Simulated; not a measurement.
## W8PS15: geometry relaxation (part 4 of 4)

W8PS15 (defect cell, 24 atoms in the cell); DFT, PBE, plane-wave PAW, default files, scalar-relativistic, spin-polarised; cutoff 420 eV, 4×4×2 k-mesh, Fermi–Dirac smearing of 0.01 eV, collinear spins. The structure derives from an entry of the Crystallography Open Database. It belongs to a series of runs on one base structure; here: P on a S site, charge +0, ions relaxed.

Geometry of the input (Å; fractional positions):
```
6.3600  0.0000  0.0000
-3.1800  5.5079  0.0000
0.0000  0.0000  12.5000
W  0.1667  0.3333  0.2500
W  0.1667  0.8333  0.2500
W  0.6667  0.3333  0.2500
W  0.6667  0.8333  0.2500
W  0.3333  0.1667  0.7500
W  0.3333  0.6667  0.7500
W  0.8333  0.1667  0.7500
W  0.8333  0.6667  0.7500
P  0.1667  0.3333  0.6250
S  0.1667  0.8333  0.6250
S  0.6667  0.3333  0.6250
S  0.6667  0.8333  0.6250
S  0.3333  0.1667  0.1250
S  0.3333  0.6667  0.1250
S  0.8333  0.1667  0.1250
S  0.8333  0.6667  0.1250
S  0.1667  0.3333  0.8750
S  0.1667  0.8333  0.8750
S  0.6667  0.3333  0.8750
S  0.6667  0.8333  0.8750
S  0.3333  0.1667  0.3750
S  0.3333  0.6667  0.3750
S  0.8333  0.1667  0.3750
S  0.8333  0.6667  0.3750
```

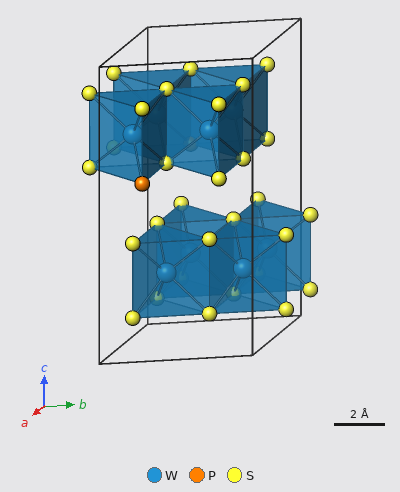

Figure 1. The geometry at step 4 of the log (polyhedral view of the cell of the calculation, seen slightly off an axis; polyhedra are completed across the faces of the cell).

### Trajectory as extended XYZ, continued
```
24
Lattice="6.3600 0.0000 0.0000 -3.1800 5.5079 0.0000 0.0000 0.0000 12.5000" Properties=species:S:1:pos:R:3:forces:R:3 step=4 energy=-97383.17728
W     0.0000    1.8360    3.1615    0.0000   0.0000   0.0009
W    -1.5887    4.5907    3.1682   -0.0036  -0.0021  -0.0015
W     3.1800    1.8345    3.1682    0.0000   0.0041  -0.0015
W     1.5887    4.5907    3.1682    0.0036  -0.0021  -0.0015
W     1.5846    0.9211    9.3339    0.0051  -0.0029   0.0099
W     0.0000    3.6657    9.3339    0.0000   0.0059   0.0099
W     4.7754    0.9211    9.3339   -0.0051  -0.0029   0.0099
W     3.1800    3.6719    9.3297    0.0000   0.0000   0.0026
P     0.0000    1.8360    7.7467    0.0000   0.0000   0.0042
S    -1.5869    4.5917    7.7775    0.0001   0.0001  -0.0070
S     3.1800    1.8324    7.7775    0.0000  -0.0001  -0.0070
S     1.5869    4.5917    7.7775   -0.0001   0.0001  -0.0070
S     1.5919    0.9169    1.5944   -0.0007   0.0004   0.0039
S     0.0000    3.6741    1.5944    0.0000  -0.0008   0.0039
S     4.7681    0.9169    1.5944    0.0007   0.0004   0.0039
S     3.1800    3.6719    1.5981    0.0000   0.0000   0.0081
S     0.0000    1.8360   10.9043    0.0000   0.0000   0.0238
S    -1.6028    4.5825   10.9004    0.0047   0.0027  -0.0129
S     3.1800    1.8508   10.9004    0.0000  -0.0054  -0.0129
S     1.6028    4.5825   10.9004   -0.0047   0.0027  -0.0129
S     1.5835    0.9217    4.7348    0.0027  -0.0016  -0.0051
S     0.0000    3.6645    4.7348    0.0000   0.0031  -0.0051
S     4.7765    0.9217    4.7348   -0.0027  -0.0016  -0.0051
S     3.1800    3.6719    4.7321    0.0000   0.0000  -0.0011
```

### Key numbers

```csv
quantity,value
outcome,converged
electrons treated,207
free energy,−97383.1773 eV
Fermi energy,10.812 eV
net moment of the cell,0.00 μB
integrated absolute moment,0.00 μB
pressure,2.06 GPa
final volume,437.88 Å³
field gradient V_zz (10²¹ V/m²),"W −17.74, W −16.73, W −16.73, W −16.73, W −17.18, W −17.18, W −17.18, W −15.92 (the first 8 of 24 sites)"
largest force (length of the vector) at the end,0.024 eV/Å
hardware,"4 threads of Arm Neoverse N1, 24 GiB of memory available, shared host"
wall time,3.3 min (CPU time 13 min)
peak memory,2 GiB
```

Warnings of the run: the field gradients leave out spin–orbit coupling; starting moments were lost or changed; the SCF threshold is looser than advised for the printed stress. Spin–orbit coupling is left out, which matters for W.
